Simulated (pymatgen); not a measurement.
# Replacing S by Te in FeAsS: what the powder lines tell

FeAsS, triclinic, space group P1̄ (No. 2), a = 5.675 Å, b = 5.744 Å, c = 5.785 Å, α = 112.3°, β = 90.0° and γ = 90.0°. Kinematic patterns for Cu Kα₁ radiation (1.5406 Å), with 10 %, 40 % and 50 % of the S atoms replaced at random by Te. Each pattern is scaled to its strongest line.

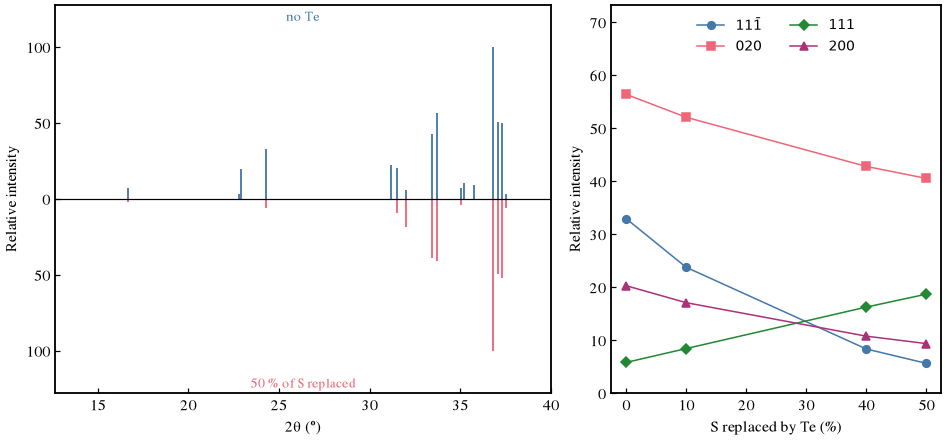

(111̄) at 24.31° changes most, from 33 % of the strongest line to 6 %. Te has 52 electrons, S 16, so the site scatters X-rays more strongly, and lines in which it adds to or cancels the other atoms grow or fade. The cell was kept fixed, so the lines stay where they are; in a real solid solution the lattice constants would change too and shift them.

Values given without a source come from calculations.

Measured cost of the runs behind these results (pymatgen, X-ray powder pattern, FeAsS): 4 runs, 1.1 to 1.2 s each, on 1 thread of Intel Xeon 6975P-C (Granite Rapids), shared host.
